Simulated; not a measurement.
# The self-interstitial O_i (6-fold void) in SiO2 (P3_121) at charge 0, part 2 of 2

Wanted: the geometry of O_i (6-fold void) at charge 0 in SiO2 (P3_121), and the states that it brings. We take a cell of 72 host atoms with 1 O put in.

Plane-wave PAW DFT, r2SCAN; relaxation and single points of a defect supercell.

So far: Set-up; Geometry, r2SCAN.

## Step 2: Geometry, r2SCAN (continued)

Level of this step: plane-wave PAW DFT, r2SCAN; relaxation of all atoms of a defect supercell; PAW set soft_1.

The steps of the relaxation:

| step | energy less that of the first step (eV) | largest force component (eV/Å) |
| --- | --- | --- |
| 1 | 0.0000 | 4.7476 |
| 2 | -1.7606 | 2.8465 |
| 3 | -3.0141 | 0.5124 |
| 4 | -3.0229 | 0.3493 |
| 5 | -3.0411 | 0.1800 |
| 6 | -3.0635 | 0.0471 |
| 7 | -3.0647 | 0.0173 |

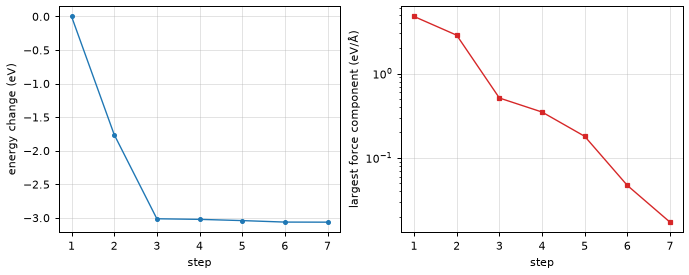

Energy and largest force along the relaxation.

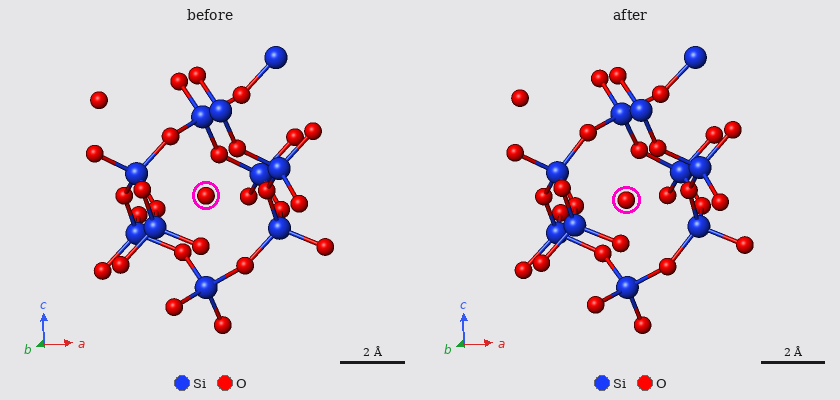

Before and after: the atoms that start within 5 Å of the centre. O73, which moves most, is ringed if it is among them. Bonds to atoms that aren't drawn are left out.

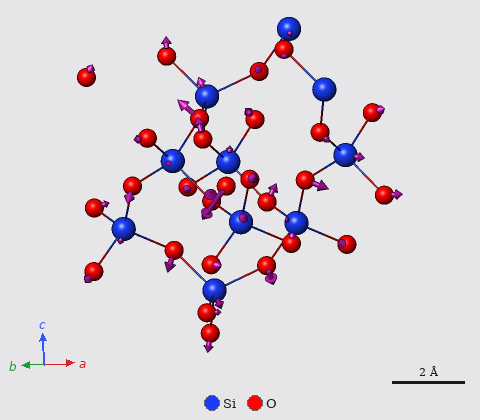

Displacements in the relaxation from the typed sites near the centre, exaggerated, the mean shift taken out; the longest in the cell stands for 0.29 Å. Bonds to atoms that aren't drawn are left out.

The atoms that moved most (Å, from the sites as typed, ahead of the random displacement, the mean shift of all atoms taken out):

| atom | dx | dy | dz | length |
| --- | --- | --- | --- | --- |
| O73 | -0.096 | 0.218 | -0.174 | 0.295 |
| O8 | -0.103 | 0.004 | 0.093 | 0.139 |
| O49 | 0.048 | 0.089 | -0.090 | 0.136 |
| O23 | -0.027 | -0.100 | 0.048 | 0.114 |
| O43 | 0.099 | -0.028 | -0.044 | 0.112 |
| O42 | -0.012 | 0.040 | 0.102 | 0.110 |
| O18 | -0.027 | 0.030 | -0.095 | 0.104 |
| O41 | 0.043 | 0.008 | 0.076 | 0.088 |

The largest force component ends at 0.0173 eV/Å, within the tolerance of 0.02 eV/Å. The energy fell by 3.06 eV, counted from the randomly displaced start.

Neighbours of O73 at the end:

| atom | distance (Å) |
| --- | --- |
| O18 | 2.260 |
| O42 | 2.262 |
| O43 | 2.458 |
| O23 | 2.458 |
| Si37 | 2.484 |
| Si3 | 2.485 |
| O8 | 2.525 |
| O49 | 2.526 |

## Step 3: Single point

The relaxed structure is kept and the sampling changed to a 2×2×2 shifted mesh. This run also reports how far each state near the gap is spread, and the spin density at the nuclei.

The sampling is now a 2×2×2 shifted mesh.

q0_M2.point/input.yaml reads:

```yaml
crystal:
  checkpoint: "../q0_M2.relax.run"
  host: checkpoint
basis:
  ecutwfc: 500
  xc_grid: 2
hamiltonian:
  xc: r2scan
  pseudopotentials: { kind: paw, paw: { folder: soft_1 } }
kpoints:
  mp_grid: { grid: [2, 2, 2], shift: [0.5, 0.5, 0.5] }
magnetization:
  spin_polarized: true
  initial_magnetization: 2
  spin_locking: { lock_magnetization: hard }
scf:
  occupations: { method: fermi_dirac, width: 0.01 }
  max_iter: 60
output:
  forces: true
  eigenvalues: true
  charged_corrections:
    epsilon: [2.49, 2.49, 2.52]
    static_epsilon: [4.64, 4.64, 4.86]
    defect_position: [0.496901, 0.162989, 0.099574]
  eigenstates: { localisation: true }
  populations: true
  efg: {}
  band_densities: [{ bands: [v1, v1] }, { bands: [c1, c1] }]
  write_density: true
  write_potential: true
  volumetric_format: npy
  elf: true
checkpoint:
  read: "../q0_M2.relax.run"
  write: "../q0_M2.point.run"
  compress: false
  write_wavefunctions: false
  write_every: 100000
```

The run is started by

```
$ dft run input.yaml --threads 8 --pin off --max-ram 22609MiB --backend cpu --events-out ev --progress --plain --runs-dir out
```

Numbers of over 12 decimals in the logs are rounded to 6 here.

The program printed:

```text
[...]
crystal.checkpoint: the structure is that of <dir>, a `relax` run, at its step 7: its result, under r2scan at a charge of 0 e; 73 atoms read, 0 with a starting moment; crystal.structure_sha256 for this input is
[...]
Crystal: 73 atoms, lattice volume = 908.797 Å³
Basis set: ecut = 500 eV, 23025 PW (Γ), exchange–correlation on 144×144×160 points (8 copies of the dense FFT grid, shifted against one another)
Bands: 269, of which v1, the nominal top of the filled ones, is band 195 counted from 1 (194 counted from 0)
Symmetry: 1 space group operations
[...]
k-points: 4 of 8 (time reversal used)
[...]
Stability of the state it starts from, as read at its close in the collinear treatment: not read, because the mixer in use, unlike msr1, does not test its closes by its own steps (another_mixer); its run was given moments
Starting moments: Σ|m| = 2 μB on 73 of 73 sites; this step starts from the density that it was given
[...]
SCF iter   6: F=-43285.025472 eV  HF=-43285.025472 eV  |F-HF|=1.84e-8  |Δ(HF+E_count)|=   5.92e-8  Δρ=2.46e-6 (↑1.79e-6 ↓2.46e-6)  dr2=6.92e-8  dr2_τ=4.71e-10  dr2_m=1.49e-9  M=2.000 μB ∫|m|=2.130 μB  ethr=2.56e-11  ⟨swp⟩=13.5  Hψ=14307  notcnv=0
SCF 1 converged in 6 iterations: F = -43285.025472 eV  dr2 = 6.92e-8
[...]
this state was not tested for a lower state beside it, because the mixer in use, unlike msr1, does not test its closes by its own steps (another_mixer; see scf.mixing.algorithm and scf.lower_state_search)
SCF converged after 6 iterations
Magnetization: 2.0000 μB (196.0000 up, 194.0000 down)
Absolute magnetization: 2.1298 μB (∫|ρ↑−ρ↓|, with the PAW one-centre terms)
[...]
Per-site moments (μB) at R_I (Å): [(-0.00017977, 0.664067), (1.055746730463077e-6, 0.664981), (-0.000420191, 0.666578), [... 70 left out ...]
Free energy (F): -43285.025472 eV
[...]
Internal energy: -43285.025472 eV  (E = F + TS)
E sigma→0 (E₀):  -43285.025472 eV
Fermi energy:    3.961835 (↑ 5.654234, ↓ 3.961835) eV
[...]
--- Forces (eV/Å), atoms counted from 1 ---
  atom   1  Si     0.00483471    -0.00328728    -0.00051297
  atom   2  Si    -0.00505963    -0.00269226    -0.00048110
  atom   3  Si     0.00556970    -0.00852122    -0.00451352
  [... 4 atoms left out ...]
  atom   8  O      0.00887479     0.00574106     0.00270405
  [... 9 atoms left out ...]
  atom  18  O     -0.00413407     0.00612656    -0.01792885
  [... 4 atoms left out ...]
  atom  23  O     -0.00228392    -0.01293955     0.00193036
  [... 13 atoms left out ...]
  atom  37  Si    -0.00711464    -0.01354875     0.01423304
  atom  38  Si    -0.00038144    -0.00232858    -0.00994363
  [... 3 atoms left out ...]
  atom  42  O     -0.00902831     0.00448884     0.00812700
  atom  43  O      0.00948194     0.00142678    -0.00762319
  [... 5 atoms left out ...]
  atom  49  O     -0.00106918    -0.00389031     0.00915025
  [... 23 atoms left out ...]
  atom  73  O     -0.00203670     0.00037822    -0.00027467
  max |Σ_I F_I| component: 1.34e-3 eV/Å
--- PAW observables at the nuclei: V_zz in 10²¹ V/m², potentials from the cell's mean, atoms counted from 1 ---
  [... 4 lines on atoms farther from the defect left out ...]
  atom   3  Si V_zz =    +1.345434   η = 0.0531   by run symmetry: allowed
            electrostatic potential = -1354.022615 V   contact ρ = 12844.989086 e/Å³   contact ρ_s (e/Å³): all electrons -0.005288, valence -0.005112
  [... 8 lines on atoms farther from the defect left out ...]
  atom   8  O  V_zz =    +9.355744   η = 0.2266   by run symmetry: allowed
[...]
atom  18  O  V_zz =    +8.665193   η = 0.2079   by run symmetry: allowed
[...]
atom  23  O  V_zz =    +9.474062   η = 0.0462   by run symmetry: allowed
[...]
atom  37  Si V_zz =    +1.332426   η = 0.0415   by run symmetry: allowed
[...]
atom  38  Si V_zz =    -1.017930   η = 0.9627   by run symmetry: allowed
[...]
atom  42  O  V_zz =    +8.672658   η = 0.2053   by run symmetry: allowed
[...]
atom  43  O  V_zz =    +9.478966   η = 0.0465   by run symmetry: allowed
[...]
atom  49  O  V_zz =    +9.350196   η = 0.2280   by run symmetry: allowed
[...]
atom  73  O  V_zz =   -26.411612   η = 0.0184   by run symmetry: allowed
[...]
--- Band table (eV; the first three rows and the last of 8) ---
[...]
[... further k-points left out ...]
--- Löwdin populations: 73 sites ---
  site symbol       q [e]    m [muB]
     0     Si      2.2013    -0.0042
     1     Si      2.1977    -0.0000
     2     Si      2.2112    -0.0087
  [... 4 atoms left out ...]
     7      O      6.7816     0.0185
  [... 9 atoms left out ...]
    17      O      6.7483     0.1062
  [... 4 atoms left out ...]
    22      O      6.7833     0.0287
  [... 13 atoms left out ...]
    36     Si      2.2112    -0.0087
    37     Si      2.2041    -0.0064
  [... 3 atoms left out ...]
    41      O      6.7487     0.1055
    42      O      6.7834     0.0286
  [... 5 atoms left out ...]
    48      O      6.7815     0.0184
  [... 23 atoms left out ...]
    72      O      6.1066     1.7309
  spilling = 0.013420 (of n_electrons = 390.000000)
--- Band densities, each state counted as filled ---
  window                                       electrons  max residual (eV)  cut levels
  bands: [v1, v1]                    1.000000 + 1.000000             4.9e-4           0
  bands: [c1, c1]                    1.000000 + 1.000000             7.9e-5           0
```

Elapsed: 2.5 min, on 8 threads of Arm Neoverse V2, shared host; peak memory 10 GiB.

Under r2SCAN at a 2×2×2 shifted mesh the largest force component on this structure is 0.02 eV/Å.

From eigenstates.tsv, first k-point; energies on the run's zero. The participation number counts the atoms that a state is spread over, of 73; bands count from 0.

| spin | band | energy (eV) | occupation | participation | largest share on | share |
| --- | --- | --- | --- | --- | --- | --- |
| down | 188 | 1.982 | 1.00 | 43.7 | O22 | 0.04 |
| down | 189 | 2.012 | 1.00 | 41.4 | O71 | 0.04 |
| down | 190 | 2.030 | 1.00 | 38.5 | O24 | 0.06 |
| down | 191 | 2.057 | 1.00 | 38.1 | O36 | 0.06 |
| down | 192 | 2.090 | 1.00 | 30.8 | O54 | 0.09 |
| down | 193 | 2.867 | 1.00 | 2.5 | O73 | 0.62 |
| down | 194 | 5.060 | 0.00 | 1.7 | O73 | 0.77 |
| down | 195 | 5.077 | 0.00 | 1.6 | O73 | 0.79 |
| down | 196 | 9.615 | 0.00 | 67.2 | O34 | 0.02 |
| down | 197 | 10.305 | 0.00 | 50.0 | O45 | 0.03 |
| down | 198 | 10.372 | 0.00 | 50.7 | O71 | 0.03 |
| up | 190 | 1.980 | 1.00 | 37.3 | O72 | 0.05 |
| up | 191 | 1.988 | 1.00 | 39.8 | O73 | 0.05 |
| up | 192 | 2.029 | 1.00 | 40.0 | O41 | 0.05 |
| up | 193 | 2.047 | 1.00 | 41.0 | O73 | 0.05 |
| up | 194 | 2.115 | 1.00 | 27.8 | O73 | 0.10 |
| up | 195 | 2.133 | 1.00 | 25.8 | O73 | 0.09 |
| up | 196 | 9.602 | 0.00 | 67.5 | O34 | 0.02 |
| up | 197 | 10.295 | 0.00 | 50.9 | O44 | 0.03 |
| up | 198 | 10.354 | 0.00 | 51.6 | O71 | 0.03 |
| up | 199 | 10.514 | 0.00 | 67.2 | O26 | 0.02 |
| up | 200 | 11.028 | 0.00 | 59.8 | O5 | 0.03 |

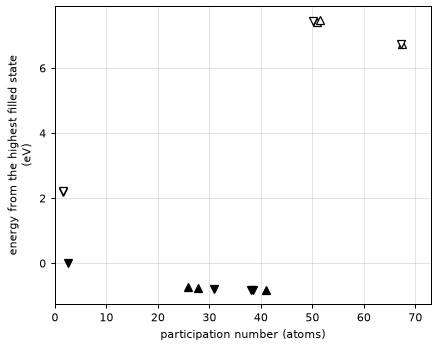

States next to the filling edge at the first k-point: energy against spread. Filled marks are occupied, open marks empty; triangles up and down are the spins.

Under r2SCAN at the first k-point of a 2×2×2 shifted mesh, the highest filled state is spin down, spread over 2 of 73 atoms, and the lowest empty one, 2.19 eV above it, is spin down, spread over 2 of 73 atoms.

Valence electrons by atom (Löwdin), nearest atoms first, with the excess over far atoms of the same element, which can also hold differences between inequivalent host sites (the log counts sites from 0):

| atom | distance from the centre (Å) | electrons | excess |
| --- | --- | --- | --- |
| O73 | 0.30 | 6.107 | -0.685 |
| O23 | 2.31 | 6.783 | -0.008 |
| O42 | 2.32 | 6.749 | -0.043 |
| O43 | 2.32 | 6.783 | -0.008 |
| O8 | 2.33 | 6.782 | -0.010 |
| Si3 | 2.36 | 2.211 | 0.012 |
| O18 | 2.53 | 6.748 | -0.043 |
| Si37 | 2.54 | 2.211 | 0.012 |

The largest moments in the atoms' spheres: O73 1.59, O18 0.09, O42 0.09, O23 0.03, O43 0.03, O8 0.02 μB.

Contact couplings A = (2/3) μ0 ge μB gN μN ρs / (2S h), for each element's most abundant magnetic isotope:

| atom | isotope | distance from the centre (Å) | contact spin density (e/Å³) | A (MHz) |
| --- | --- | --- | --- | --- |
| O73 | 17O | 0.30 | 1.18 | -52.9 |
| O18 | 17O | 2.53 | 0.453 | -20.3 |
| O42 | 17O | 2.32 | 0.448 | -20.1 |
| O23 | 17O | 2.31 | 0.175 | -7.9 |
| O43 | 17O | 2.32 | 0.175 | -7.9 |
| Si1 | 29Si | 3.14 | -0.0301 | 2.0 |
| Si57 | 29Si | 3.07 | -0.0298 | 2.0 |
| Si47 | 29Si | 3.03 | -0.0222 | 1.5 |
| Si38 | 29Si | 2.69 | -0.0221 | 1.5 |
| O7 | 17O | 2.76 | -0.0241 | 1.1 |

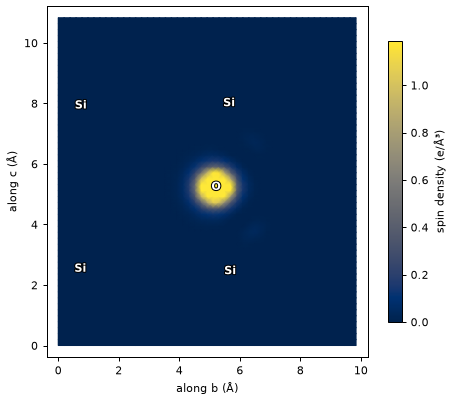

Spin density in the bc plane at fractional x = 0.497, through the centre, with atoms of Si and O within 0.45 Å of it.

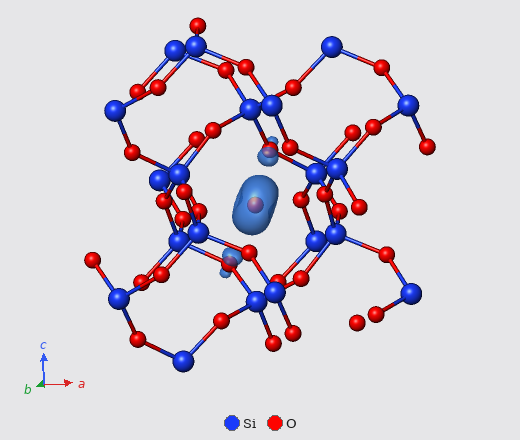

Surface of spin density = 0.16 e/Å³, which holds about 70 % of the integral of its size. Atoms within 5.5 Å of the centre are drawn. Bonds to atoms that aren't drawn are left out.

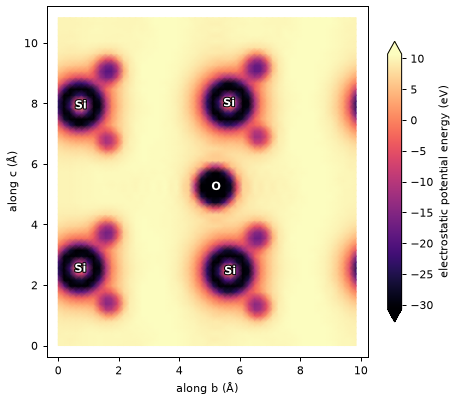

Electrostatic potential energy in the bc plane at fractional x = 0.497, through the centre, with atoms of Si and O within 0.45 Å of it. With pseudopotentials it is smooth inside the atoms' cores, unlike the true potential.

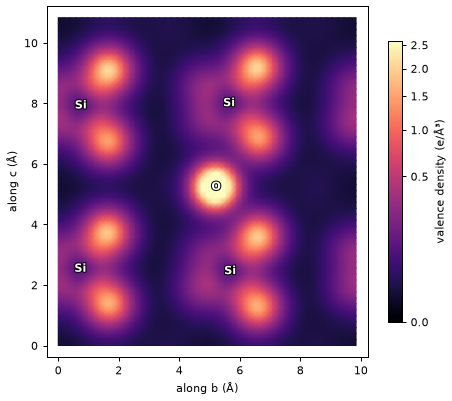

Valence density in the bc plane at fractional x = 0.497, through the centre, with atoms of Si and O within 0.45 Å of it. It is the smooth field of the valence electrons, not physical close to the nuclei. The colour scale is stretched toward low values.

## Step 4: Results

```json
{
  "charge": "0",
  "total moment": "2.00 μB, locked in the input",
  "energy over the lowest state of this charge, uncorrected": "0.90 eV",
  "energy gained in the first finished relaxation of this state as set up": "3.06 eV, from the start as set up",
  "largest displacement from the places given at the start": "0.29 Å",
  "neighbours of O73": "O 2.26, O 2.26, O 2.46, O 2.46, Si 2.48, Si 2.48, O 2.52, O 2.53 Å",
  "highest filled state at the first k-point": "spin down, spread over 2 of 73 atoms",
  "lowest empty state at the first k-point": "2.19 eV above it, spin down, spread over 2 of 73 atoms",
  "largest moment in an atom's sphere": "1.59 μB on O73",
  "largest contact hyperfine coupling": "-53 MHz (17O, O73)"
}
```

In words: At charge 0 the cell relaxes by 3.06 eV from its start (a figure that depends in part on that start) in its first finished relaxation; after the last one (r2SCAN) atoms stand up to 0.29 Å from the places given at the start; at the first k-point the highest filled state is spread over 2 of 73 atoms and the lowest empty one lies 2.19 eV above it. Another run of this charge, with another spin or start, lies 0.90 eV lower under r2SCAN at a 2×2×2 shifted mesh, so this is not the ground state. The energy fell by 3.065 eV from the randomly displaced start; against the sites as typed, O73 ends farthest off, by 0.29 Å, once the mean shift is taken out. Limits: r2SCAN makes the gap too small and tends to spread out bound carriers.

[Logs are printed without paths, hosts, clocks, repeated set-up lines and the standing remarks that a program may print on its own settings, such as how far it seeks lower states.]

[Hosts, paths, dates, database ids (printed as entryN), source tags and the programs' standing remarks are cut or masked in the printed files.]

[A defect's name tells the site on which it was built; relaxed atoms can leave that site.]

[For some hosts the program warned that the k-mesh of the response run may be too coarse for force constants and the static dielectric constant; such warnings are not shown here.]
